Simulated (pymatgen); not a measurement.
# PF₅: powder lines when the lattice is scaled

PF₅ (space group P6₃/mmc, No. 194); a = 5.447 Å and c = 6.025 Å (computed by DFT). Kinematic patterns for Fe Kα radiation (1.9373 Å), computed for this cell and for copies with all axes scaled by −1.0 % and +0.5 %.

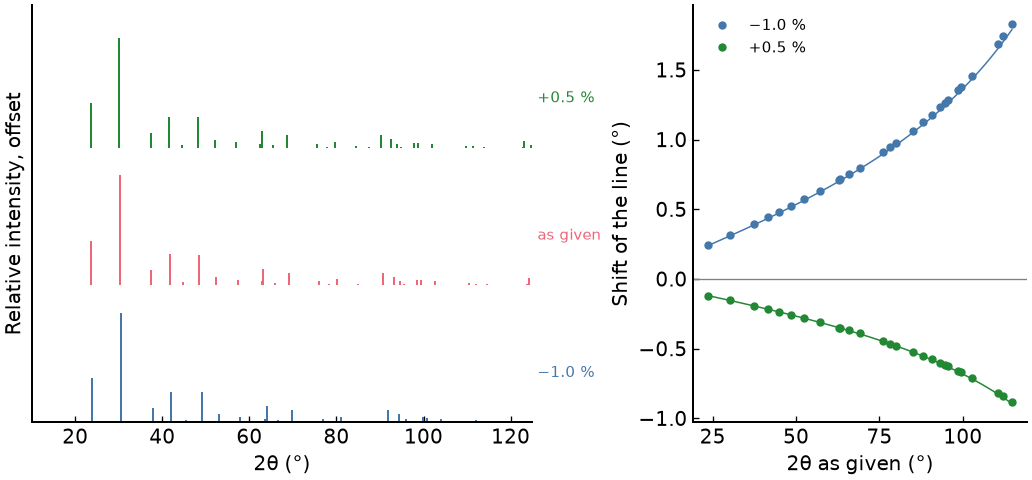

When every axis shrinks by 1.0 %, (100) at 23.70° moves by 0.24° and (214) at 114.68° by 1.83°. Differentiating Bragg's law gives Δ(2θ) = −2 tan θ · Δd/d (the curves on the right), so the same strain shifts lines at high angles most. That's why lattice constants are best taken from them. Whether PF₅ takes this structure at room conditions isn't tested here.

Wall times of the underlying runs (pymatgen, X-ray powder pattern, PF5): 3 runs, 1.3 s each, on 1 thread of Arm Neoverse V2, shared host.
